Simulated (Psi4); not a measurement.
**C4H4O (furan): M06-L/def2-SVP**

What is the energy change on altering one bond length of C4H4O (furan) at M06-L/def2-SVP? 

The calculation is run with Psi4 1.11.

**The experiment to reproduce.**

NIST CCCBDB quotes, for the gas: dipole moment 0.66 D.

The results are compared with them further down.

## (1) The structure to begin with

C4H4O has 9 atoms, charge 0, and is taken as a singlet. SMILES: `c1ccoc1`. Geometry: relaxed at PBE0-D4/def2-TZVP.

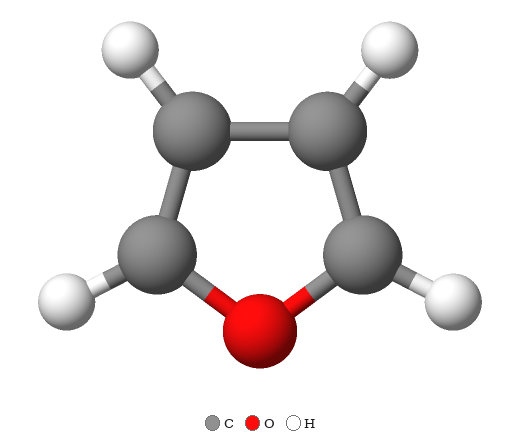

Viewed from a chosen angle; carbon grey, oxygen red, hydrogen white.

## (2) Energy and forces at M06-L/def2-SVP

c4h4o.xyz

```xyz
9
C4H4O
C      0.281100     0.977400    -0.084000
C      0.817600    -0.248800    -0.579600
C     -0.000500    -1.224800    -0.122600
O     -1.001000    -0.697400     0.616400
C     -0.817300     0.641100     0.630900
H      0.663600     1.973100    -0.240900
H      1.694300    -0.382300    -1.192800
H     -0.006600    -2.296600    -0.230700
H     -1.542600     1.212000     1.186300
```

run.py

```python
import psi4

psi4.set_memory(1600000000)
psi4.set_num_threads(1)
psi4.set_output_file('psi4.out', False)

with open('c4h4o.xyz') as f:
    atoms = ''.join(f.readlines()[2:])
molecule = psi4.geometry('0 1\n' + atoms + 'symmetry c1')

psi4.set_options({
    'basis': 'def2-SVP',
    'reference': 'rks',
    'puream': True,
    'e_convergence': 1e-09,
    'd_convergence': 1e-08,
    'scf_type': 'pk',
    'dft_radial_points': 99,
    'dft_spherical_points': 590,
})

energy_value, wavefunction = psi4.gradient("m06-l", return_wfn=True)
psi4.oeprop(wavefunction, "QUADRUPOLE", "DIPOLE", "WIBERG_LOWDIN_INDICES")
print('gradient / Eh bohr^-1')
print(energy_value.np.round(6))
print(f'energy = {wavefunction.energy():.10f} Eh')
```

Command:

```sh
python run.py
```

psi4.out:

```text
[...]
  Running in c1 symmetry.
[...]
  Nuclear repulsion =  161.791643893696119
[...]
  Multiplicity = 1
[...]
  Nalpha       = 18
  Nbeta        = 18
[...]
    Number of basis functions: 90
[...]
   @RKS iter   1:  -229.52319415151149    9.37843e-02   7.86992e-03 DIIS/ADIIS
[...]
   @RKS iter  12:  -229.82233363936837   -2.14868e-11   3.97795e-09 DIIS
[...]
    Orbital Energies [Eh]
    ---------------------
    Doubly Occupied:
       1A    -19.037850     2A    -10.105733     3A    -10.105725
       4A    -10.058467     5A    -10.058278     6A     -1.078812
       7A     -0.760137     8A     -0.703109     9A     -0.562036
      10A     -0.527984    11A     -0.503209    12A     -0.422236
      13A     -0.408751    14A     -0.372687    15A     -0.364160
      16A     -0.337110    17A     -0.259186    18A     -0.212271
[...]
  @RKS Final Energy:  -229.82233363936837
   => Energetics <=
    Nuclear Repulsion Energy =            161.7916438936961185
    One-Electron Energy =                -630.7476634671875217
    Two-Electron Energy =                 270.8792937709891930
    DFT Exchange-Correlation Energy =     -31.7456078368661601
    Empirical Dispersion Energy =           0.0000000000000000
    VV10 Nonlocal Energy =                  0.0000000000000000
    Total Energy =                       -229.8223336393683667
[...]
  -Total Gradient:
     Atom            X                  Y                   Z
    ------   -----------------  -----------------  -----------------
       1       -0.005873577576     0.001765621030     0.004281246850
       2       -0.002067593423    -0.007160857499     0.000597062707
       3        0.004049039046     0.002829846971    -0.002448914084
       4        0.002595107961     0.001705172118    -0.001558948281
       5        0.004084471155     0.002795161902    -0.002572683608
       6       -0.002422781962    -0.005833349289     0.001051154847
       7       -0.005212888643     0.000583078208     0.003618197255
       8        0.000484762771     0.006060708063     0.000307265371
       9        0.004343530471    -0.002762422645    -0.003262350984
[...]
 Multipole Moments:
 ------------------------------------------------------------------------------------
     Multipole            Electronic (a.u.)      Nuclear  (a.u.)        Total (a.u.)
 ------------------------------------------------------------------------------------
 L = 1.  Multiply by 2.5417464519 to convert [e a0] to [Debye]
 Dipole X            :         -1.2497500            1.4060030            0.1562530
 Dipole Y            :         -0.8557040            0.9627536            0.1070497
 Dipole Z            :          0.7643635           -0.8599652           -0.0956018
 Magnitude           :                                                    0.2121658
 L = 2.  Multiply by 1.3450342976 to convert [e a0^2] to [Debye ang]
 Quadrupole XX       :        -97.4396470           76.3148320          -21.1248150
 Quadrupole XY       :         -4.4943088            3.7368738           -0.7574351
[...]
```

The script printed:

```text
gradient / Eh bohr^-1
[[-0.005874  0.001766  0.004281]
 [-0.002068 -0.007161  0.000597]
 [ 0.004049  0.00283  -0.002449]
 [ 0.002595  0.001705 -0.001559]
 [ 0.004084  0.002795 -0.002573]
 [-0.002423 -0.005833  0.001051]
 [-0.005213  0.000583  0.003618]
 [ 0.000485  0.006061  0.000307]
 [ 0.004344 -0.002762 -0.003262]]
energy = -229.8223336394 Eh
```

Wall time 70 s (1 thread of Intel Xeon Platinum 8488C (Sapphire Rapids), shared host); peak memory 0.93 GiB.

## (3) The distorted shape at the same level

c4h4o.xyz

```xyz
9
C4H4O
C      0.643772     0.691933    -0.361717
C      1.180272    -0.534267    -0.857317
C      0.362172    -1.510267    -0.400317
O     -0.638328    -0.982867     0.338683
C     -0.454628     0.355633     0.353183
H      1.026272     1.687633    -0.518617
H      2.056972    -0.667767    -1.470517
H      0.356072    -2.582067    -0.508417
H     -1.542600     1.212000     1.186300
```

run.py

```python
import numpy as np
from ase.calculators.psi4 import Psi4
from ase.io import read

mol = read('c4h4o.xyz')
calc = Psi4(atoms=mol, method='m06-l', basis='def2-SVP', memory='1600MB', num_threads=1, charge=0, multiplicity=1, label='psi4-calc')
calc.psi4.set_options({'puream': True, 'e_convergence': 1e-09, 'd_convergence': 1e-08, 'scf_type': 'pk', 'dft_radial_points': 99, 'dft_spherical_points': 590})
mol.calc = calc

forces = mol.get_forces()
print(f'energy: {mol.get_potential_energy():.6f} eV')
print('forces / eV A^-1')
print(np.round(forces, 5))
```

Command:

```sh
python run.py
```

psi4-calc.dat (excerpt; [...] marks lines left out):

```text
[...]
  Running in c1 symmetry.
[...]
  Nuclear repulsion =  159.854791440483240
[...]
  Multiplicity = 1
[...]
  Nalpha       = 18
  Nbeta        = 18
[...]
    Number of basis functions: 90
[...]
   @RKS iter   1:  -229.37669699101866    1.06427e-01   8.49159e-03 DIIS/ADIIS
[...]
   @RKS iter  13:  -229.74200686952400   -1.06866e-11   7.56799e-09 DIIS
[...]
  @RKS Final Energy:  -229.74200686952400
   => Energetics <=
    Nuclear Repulsion Energy =            159.8547914404832397
    One-Electron Energy =                -626.7952255722279915
    Two-Electron Energy =                 268.8011323902848062
    DFT Exchange-Correlation Energy =     -31.6027051280640983
    Empirical Dispersion Energy =           0.0000000000000000
    VV10 Nonlocal Energy =                  0.0000000000000000
    Total Energy =                       -229.7420068695240047
[...]
 Multipole Moments:
 ------------------------------------------------------------------------------------
     Multipole            Electronic (a.u.)      Nuclear  (a.u.)        Total (a.u.)
 ------------------------------------------------------------------------------------
 L = 1.  Multiply by 2.5417464519 to convert [e a0] to [Debye]
 Dipole X            :         -0.8856728            1.0861832            0.2005105
 Dipole Y            :         -1.1521466            1.2144907            0.0623441
 Dipole Z            :          0.4845783           -0.6150625           -0.1304841
 Magnitude           :                                                    0.2472192
[...]
  -Total Gradient:
     Atom            X                  Y                   Z
    ------   -----------------  -----------------  -----------------
       1       -0.004516940897    -0.007416366061     0.002384295913
       2        0.000164253145    -0.005709663644    -0.000773853291
       3        0.001631648609     0.002937108581    -0.000785295686
       4        0.009487438579    -0.007336495100    -0.007220917724
       5        0.068387357272    -0.037388953771    -0.050709472787
       6       -0.002372770035    -0.005565171224     0.001044837079
       7       -0.005251997536    -0.000010241257     0.003583398504
       8        0.000875602052     0.006076825627     0.000042997060
       9       -0.068397928265     0.054440278429     0.052432535016
[...]
```

On the terminal:

```text
energy: -6251.598435 eV
forces / eV A^-1
[[ 2.32270e-01  3.81360e-01 -1.22610e-01]
 [-8.45000e-03  2.93600e-01  3.97900e-02]
 [-8.39000e-02 -1.51030e-01  4.03800e-02]
 [-4.87860e-01  3.77260e-01  3.71310e-01]
 [-3.51662e+00  1.92262e+00  2.60759e+00]
 [ 1.22010e-01  2.86170e-01 -5.37300e-02]
 [ 2.70070e-01  5.30000e-04 -1.84270e-01]
 [-4.50300e-02 -3.12480e-01 -2.21000e-03]
 [ 3.51716e+00 -2.79943e+00 -2.69619e+00]]
```

Wall time 73 s (1 thread of Intel Xeon Platinum 8488C (Sapphire Rapids), shared host); peak memory 0.93 GiB.

## (4) Outcome

At M06-L/def2-SVP:

| quantity | value |
| --- | --- |
| first shape: total energy | -229.82233 Eh |
| first shape: dipole moment | 0.54 D |
| first shape: HOMO energy | -5.78 eV |
| first shape: LUMO energy | -0.37 eV |
| first shape: HOMO–LUMO gap | 5.40 eV |
| first shape: largest force on an atom | 0.385 eV/Å |
| distorted shape: total energy | -229.74201 Eh |
| distorted shape: dipole moment | 0.63 D |
| distorted shape: HOMO energy | -5.83 eV |
| distorted shape: LUMO energy | -1.33 eV |
| distorted shape: HOMO–LUMO gap | 4.50 eV |
| distorted shape: largest force on an atom | 5.242 eV/Å |
| energy change with the C5–H9 bond stretched from 1.077 to 1.616 Å | 2.186 eV |

What this shows: With the C5–H9 bond stretched from 1.077 to 1.616 Å the energy rises by 2.19 eV (50 kcal/mol). The first shape isn't relaxed at this level, so the change isn't measured from a minimum. The largest force (first shape) is 0.38 eV/Å: the shape isn't a stationary point for this species at this level. The measured dipole moment is 0.66 D (NIST CCCBDB); the computed value is 0.12 D (18 %) too low.
